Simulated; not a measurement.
# Infrared spectrum of ZnCdS₂ from first principles

ZnCdS₂ in the trigonal space group P3m1; a = 3.886 Å and c = 6.457 Å. The modes were computed with LDA by linear response (a plane-wave cutoff of 420 eV and 9 × 9 × 4 k-points), at the computed lattice constants. Each line is drawn with a width of 10 cm⁻¹, chosen for the plot; the lines are those of transverse modes, and the longitudinal ones of polar modes lie higher.

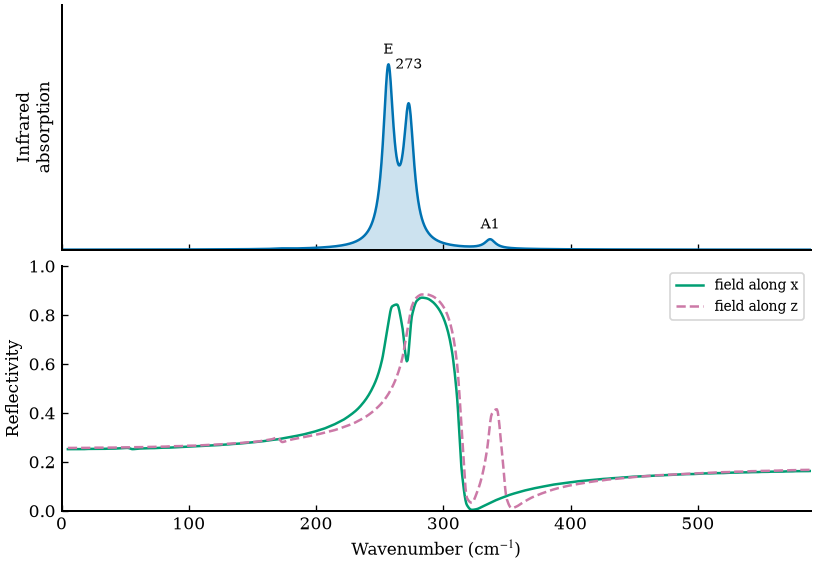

The primitive cell has four atoms, so there are 9 optical modes at the zone centre; they fall on six frequencies. The strongest infrared line is the E one at 256.8 cm⁻¹. With the field along x more than 80 % of the light is reflected from about 260 to 265 cm⁻¹ and from about 275 to 300 cm⁻¹: reststrahlen bands. The reflectivity treats each mode as an oscillator whose damping is assumed to be 2 % of its frequency.

The run says nothing on whether this crystal structure is the stable one.

The run (DFPT phonons, LDA, ZnCdS2, 4 atoms, k-mesh 9×9×4, cutoff 420 eV) took 2.5 min on 2 threads of Intel Xeon 6975P-C (Granite Rapids), shared host.
